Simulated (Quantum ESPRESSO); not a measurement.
# Bands of NH₄Br along high-symmetry lines

NH₄Br in the cubic space group P4̄3m, a = 4.000 Å. The plot shows bands calculated in Quantum ESPRESSO with the PBEsol functional (a plane-wave cutoff of 980 eV). Dots are the computed points. Zero is the top of the valence band.

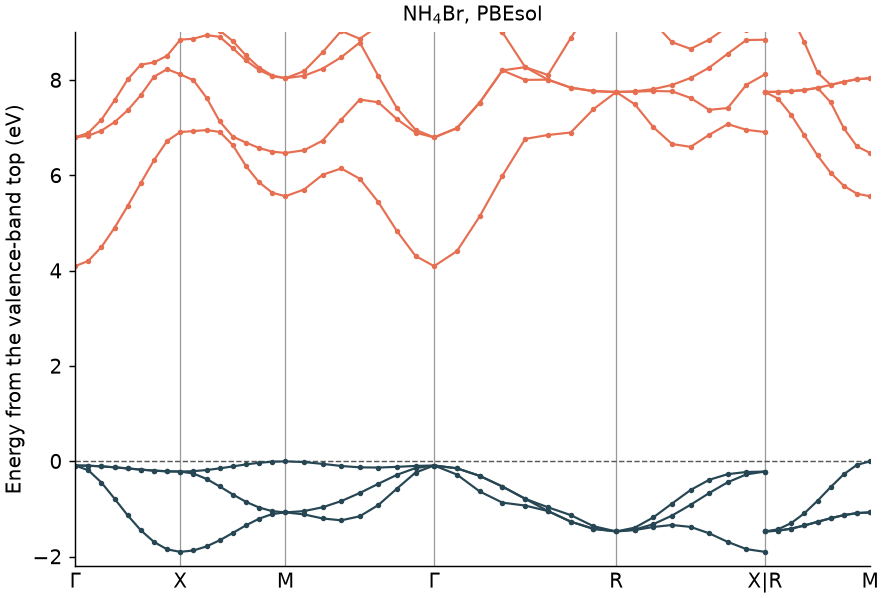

Along this path the valence-band top lies at M and the conduction-band bottom at Γ. That makes an indirect gap of 4.10 eV. Vertical transitions start at 4.18 eV, at Γ. The uppermost set of filled bands, three in number, spans 1.9 eV on these lines. PBEsol as a rule gives too small a gap, so the measured one is probably larger. Spin–orbit coupling isn't included.

| point | highest filled (eV) | lowest empty (eV) | difference (eV) |
| --- | --- | --- | --- |
| Γ | −0.09 | 4.10 | 4.18 |
| X | −0.21 | 6.91 | 7.13 |
| M | 0.00 | 5.56 | 5.56 |
| R | −1.47 | 7.75 | 9.22 |

Measured cost of this study's runs, whether or not they are used above (Quantum ESPRESSO's pw.x, PBEsol, H4BrN, 6 atoms, cutoff 72 Ry), all on 4 MPI ranks of Arm Neoverse V1, shared host:

| run | k-mesh | wall time |
| --- | --- | --- |
| SCF | 6×6×6 | 6.3 s |
| bands at fixed density | – | 4.8 s |

Each time is that of one step. Some steps read the files of earlier runs, which need not all be listed here.

[This study's Quantum ESPRESSO runs used version 7.5.]
